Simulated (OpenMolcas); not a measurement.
SnH$_{2}$ClO: energy and gradient calculation (part 1 of 3)

SnH$_{2}$ClO, multiplicity 2, SMILES [OH][SnH][Cl], computed with PBE0/def2-SVP, UKS (OpenMolcas 26.06).

The geometry comes from this level: PBE0-D4/def2-TZVP.

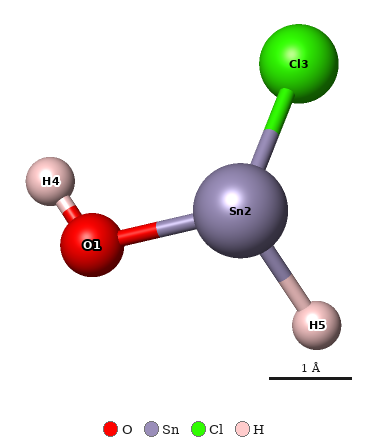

The input geometry (ball-and-stick view, seen at a tilt; atoms are numbered from 1 in the order of the input). Sticks mark near contacts. Bond lengths as drawn: Cl–Sn 2.35 Å, H–O 0.96 Å, H–Sn 1.74 Å and O–Sn 1.96 Å.

## Results in brief

```tsv
quantity	value
outcome	converged
total energy	−750.510799 hartree
basis functions	68
largest force	0.548 eV/Å
⟨S²⟩	0.754
dipole moment	1.66 debye
hardware	1 thread of Arm Neoverse V1, 24 GiB of memory available, shared host
wall time	25 s
peak memory	0.41 GiB
```

## Input file
```
* ClH2OSn Kohn-Sham DFT

&GATEWAY
  BasLib
  $CurrDir
  Coord
  mol.xyz
  Basis
  def2-SVP
  Group
  NoSym

&SEWARD
  GridInput
  Grid=UltraFine
  End of Grid

&SCF
  UHF
  Spin
  2
  KSDFT
  PBE0
  Thresholds
  1e-10 1e-07 1e-07 1e-05
  PrOrbitals
  1 2

&ALASKA
```

## File mol.xyz
```
5

O     -1.283600     0.069700    -0.537300
Sn     0.678700     0.118800    -0.475700
Cl     1.263300    -1.237700     1.355600
H     -1.653300    -0.790500    -0.318200
H      1.044700     1.766200    -0.065800
```

Run as:
```bash
export MOLCAS_MEM=1860
pymolcas run.input > run.log
```

## Log
```
--- Start Module: gateway ---

                                              &GATEWAY

                       available to each process: 1.9 GB of memory, 1 thread

 Basis Set     1 Label: O.DEF2-SVP
 Basis set is read from library:.
 basistype.tbl is not found

 Basis Set     2 Label: SN.DEF2-SVP
 Basis set is read from library:.
 basistype.tbl is not found

 Basis Set     3 Label: CL.DEF2-SVP
 Basis set is read from library:.
 basistype.tbl is not found

 Basis Set     4 Label: H.DEF2-SVP
 Basis set is read from library:.
 basistype.tbl is not found

++    Symmetry information:
      ---------------------

                    Character Table for C1

                             E
                    a        1  x, y, xy, Rz, z, xz, Ry, yz, Rx, I
--

++    Basis set information:
      ----------------------

      Basis set label: O.DEF2-SVP.........

      Electronic valence basis set:
      ------------------
      Associated Effective Charge   8.000000 au
      Associated Actual Charge      8.000000 au
      Nuclear Model: Point charge

      Shell  nPrim  nBasis  Cartesian Spherical Contaminant
         s       7       3        X
         p       4       2        X
         d       1       1                 X

      Basis set label: SN.DEF2-SVP....ECP.....

      Electronic valence basis set:
      ------------------
      Associated Effective Charge  22.000000 au
      Associated Actual Charge     50.000000 au
      Nuclear Model: Point charge

      Shell  nPrim  nBasis  Cartesian Spherical Contaminant
         s      10       4        X
         p       7       4        X
         d       6       2                 X

      Pseudo Potential specification:
      =======================================

      Number of Core Electrons:  28

      Potential  nTerms
           H       2
         s-H       4
         p-H       6
         d-H       6

      Effective Core Potential specification:
      =======================================

      Basis set label: CL.DEF2-SVP.........

      Electronic valence basis set:
      ------------------
      Associated Effective Charge  17.000000 au
      Associated Actual Charge     17.000000 au
      Nuclear Model: Point charge

      Shell  nPrim  nBasis  Cartesian Spherical Contaminant
         s      10       4        X
         p       7       3        X
         d       1       1                 X

      Basis set label: H.DEF2-SVP.........

      Electronic valence basis set:
      ------------------
      Associated Effective Charge   1.000000 au
      Associated Actual Charge      1.000000 au
      Nuclear Model: Point charge

      Shell  nPrim  nBasis  Cartesian Spherical Contaminant
         s       4       2        X
         p       1       1        X
--

++    Molecular structure info:
      -------------------------

                    ************************************************
                    **** Cartesian Coordinates / bohr, angstrom ****
                    ************************************************

     Center  Label                x              y              z                     x              y              z
        1      O1              -2.425652       0.131714      -1.015350             -1.283600       0.069700      -0.537300
        2      SN2              1.282557       0.224499      -0.898943              0.678700       0.118800      -0.475700
        3      CL3              2.387291      -2.338914       2.561713              1.263300      -1.237700       1.355600
        4      H4              -3.124284      -1.493829      -0.601311             -1.653300      -0.790500      -0.318200
        5      H5               1.974197       3.337634      -0.124344              1.044700       1.766200      -0.065800

                    ***************************************
                    *    InterNuclear Distances / bohr    *
                    ***************************************

               1 O1            2 SN2           3 CL3           4 H4            5 H5
    1 O1       0.000000
    2 SN2      3.711196        0.000000
    3 CL3      6.485661        4.446084        0.000000
    4 H4       1.817114        4.739355        6.410643        0.000000
    5 H5       5.516384        3.281764        6.293548        7.040244        0.000000

                    *******************************************
                    *    InterNuclear Distances / angstrom    *
                    *******************************************

               1 O1            2 SN2           3 CL3           4 H4            5 H5
    1 O1       0.000000
    2 SN2      1.963881        0.000000
    3 CL3      3.432064        2.352766        0.000000
    4 H4       0.961575        2.507959        3.392366        0.000000
    5 H5       2.919145        1.736635        3.330402        3.725537        0.000000
--

            Nuclear Potential Energy            175.20592942 au

--- Stop Module: gateway /rc=_RC_ALL_IS_WELL_ ---

--- Start Module: seward ---

                                              &SEWARD

                       available to each process: 1.9 GB of memory, 1 thread

               SEWARD will generate:
                  Multipole Moment integrals up to order  2
                  Kinetic Energy integrals
                  Nuclear Attraction integrals (point charge)
                  One-Electron Hamiltonian integrals modified with ECP contributions
                  Velocity integrals
                  Pseudo Potential integrals
                  Orbital angular momentum around (  1.1413  -0.2945  -0.2035 )
                  Velocity quadrupole around (  1.1413  -0.2945  -0.2035 )
                  Two-Electron Repulsion integrals

                   Integrals are discarded if absolute value <: 1.00E-14
                   Integral cutoff threshold is set to       <: 1.00E-16

            Nuclear Potential Energy            175.20592942 au

      Basis set specifications :
      Symmetry species         a
      Basis functions           68

--- Stop Module: seward /rc=_RC_ALL_IS_WELL_ ---
--- Module seward spent 1 second ---

--- Start Module: scf ---

                                                &SCF

                       available to each process: 1.9 GB of memory, 1 thread

++    Input section:
      --------------

      Header of the integral files:

      Cartesian coordinates in angstrom:
      -----------------------------------------------------
      No.  Label        X            Y            Z
      -----------------------------------------------------
       1   O1        -1.28360000   0.06970000  -0.53730000
       2   SN2        0.67870000   0.11880000  -0.47570000
       3   CL3        1.26330000  -1.23770000   1.35560000
       4   H4        -1.65330000  -0.79050000  -0.31820000
       5   H5         1.04470000   1.76620000  -0.06580000
      -----------------------------------------------------
      Nuclear repulsion energy =  175.20592942
--

++    Orbital specifications:
      -----------------------

      Symmetry species               1
                                     a
      Frozen orbitals                0
      Occupied orbitals alpha       25
      Occupied orbitals beta        24
      Secondary orbitals alpha      43
      Secondary orbitals beta       44
      Deleted orbitals               0
      Total number of orbitals      68
      Number of basis functions     68
--

      Molecular charge                           0.000

      Numerical integration parameters
      --------------------------------
      Radial quadrature type:                         MHL
      Size of radial grid:                            99
      Lebedev angular grid:                           41
      Angular grid pruned with the crowding factor:  1.00E+10
                                 and fading factor:  1.00E+01
      Screening threshold for integral computation:   1.00E-11
      Radial quadrature accuracy:                     1.00E-25
      Maximum batch size:                             128
      AO values are stored on disk
      The same grid will be used for all iterations.

      DFT functional specifications
      -----------------------------
      Using Libxc version: 6.2.2
      Please cite the following reference:
      S. Lehtola, C. Steigemann, M. J.T. Oliveira, and M. A.L. Marques.,  SoftwareX 7, 1–5 (2018) doi:10.1016/j.softx.2017.11.002

      * PBEH (PBE0)

++    Optimization specifications:
      ----------------------------

      SCF Algorithm: Conventional USCF
      D(i)-D(i-1) density differences are used
      Number of density matrices in core                 5
      Maximum number of NDDO SCF iterations            400
      Maximum number of HF SCF iterations              400
      Threshold for SCF energy change             1.00E-10
      Threshold for density matrix                1.00E-07
      Threshold for Fock matrix                   1.00E-07
      Threshold for linear dependence             1.00E-09
      Threshold at which DIIS is turned on        1.50E-01
      Maximum depth in the DIIS procedure                5
      Maximum depth in the BFGS Hessian update          30
      Threshold at which QNR/C2DIIS is turned on  7.50E-02
      Threshold for Norm(delta) (QNR/C2DIIS)      1.00E-05
      All orbitals punched on: UHFORB
--

      Input vectors read from INPORB
      Orbital file label: *Guess orbitals

++ Convergence information
                               UHF PBE0       iterations: Energy and convergence statistics

Iter     Tot. PBE0       One-elec.       Two-elec.     Energy      Max Dij or  Max Fij      DNorm      TNorm      AccCon     Time
         Energy          Energy          Energy        Change      Delta Norm                                                in Sec.
   1  -731.189268468 -1480.178766385   573.783568501   0.00E+00    6.23E-01*   1.69E+01*    1.15E+01   1.85E+02   None         1.
   2  -749.449673695 -1510.842752714   586.187149602  -1.83E+01*   7.68E-01*   3.40E-01*    7.55E+00   1.87E+02   EDIIS        1.
   3  -748.347708207 -1506.145321938   582.591684315   1.10E+00*   3.97E-01*   1.21E-01*    5.84E+00   1.86E+02   EDIIS        1.
   4  -750.440475922 -1507.628159547   581.981754208  -2.09E+00*   5.98E-01*   6.65E-02*    2.20E+00   1.86E+02   EDIIS        1.
   5  -750.203217006 -1506.961112159   581.551965737   2.37E-01*   7.38E-02*   4.20E-02*    1.87E+00   1.86E+02   EDIIS        1.
   6  -750.497175853 -1508.233246225   582.530140955  -2.94E-01*   8.03E-02*   1.01E-02*    6.28E-01   1.86E+02   c2DIIS       1.
   7  -750.506715058 -1507.857778438   582.145133964  -9.54E-03*   1.21E-02*   6.00E-03*    4.01E-01   1.86E+02   c2DIIS       1.
   8  -750.510668574 -1508.105273834   582.388675844  -3.95E-03*   5.13E-02*   2.48E-03*    8.60E-02   1.86E+02   QNRc2DIIS    1.
   9  -750.510585064 -1508.253248556   582.536734076   8.35E-05*   2.66E-02*   3.00E-03*    7.78E-02   1.86E+02   QNRc2DIIS    1.
  10  -750.510790454 -1508.157815542   582.441095672  -2.05E-04*   5.18E-03*   7.11E-04*    3.86E-02   1.86E+02   QNRc2DIIS    1.
  11  -750.510798181 -1508.161535462   582.444807865  -7.73E-06*   1.54E-03*   1.07E-04*    7.59E-03   1.86E+02   QNRc2DIIS    1.
  12  -750.510798516 -1508.163888574   582.447160642  -3.35E-07*   9.17E-04*   4.10E-05*    2.53E-03   1.86E+02   QNRc2DIIS    1.
  13  -750.510798584 -1508.163122684   582.446394683  -6.82E-08*   1.87E-04*   1.55E-05*    1.30E-03   1.86E+02   QNRc2DIIS    1.
  14  -750.510798587 -1508.163267166   582.446539163  -3.07E-09*   4.21E-05*   6.89E-06*    2.85E-04   1.86E+02   QNRc2DIIS    1.
  15  -750.510798587 -1508.163295030   582.446567026  -5.03E-10*   1.95E-05*   8.25E-07*    5.84E-05   1.86E+02   QNRc2DIIS    1.
  16  -750.510798587 -1508.163262361   582.446534357  -2.88E-11    6.39E-06    5.84E-07*    2.81E-05   1.86E+02   QNRc2DIIS    1.
  17  -750.510798587 -1508.163287056   582.446559052  -7.39E-12    1.76E-06    1.30E-07*    1.01E-05   1.86E+02   QNRc2DIIS    1.
  18  -750.510798587 -1508.163277499   582.446549495   1.48E-12*   5.67E-07    2.76E-08     2.96E-06   1.86E+02   QNRc2DIIS    1.
  19  -750.510798587 -1508.163281611   582.446553607  -1.36E-12    2.27E-07    1.56E-08     1.01E-06   1.86E+02   QNRc2DIIS    1.

       Convergence after  19 Iterations
--

 *****************************************************************************************************************************
 *                                             SCF/KS-DFT Program, Final results                                             *
 *                                                       Final Results                                                       *
 *****************************************************************************************************************************

::    Total KS-DFT energy                            -750.5107985874
      One-electron energy                           -1508.1632816111
      Two-electron energy                             582.4465536074
      Nuclear repulsion energy                        175.2059294163
      Kinetic energy (interpolated)                   617.4487227417
      Virial theorem                                    1.2155030385
      Total spin, S(S+1)                                0.7544601799
      Total spin, S                                     0.5022276088
      Max non-diagonal density matrix element           0.0000000751
      Max non-diagonal Fock matrix element              0.0000000056

      All orbitals with orbital energies smaller than  E(LUMO)+0.5 are printed

++    Molecular orbitals:
      -------------------

      Title: UKS-DFT orbitals (alpha)

      Molecular orbitals for symmetry species 1: a
```
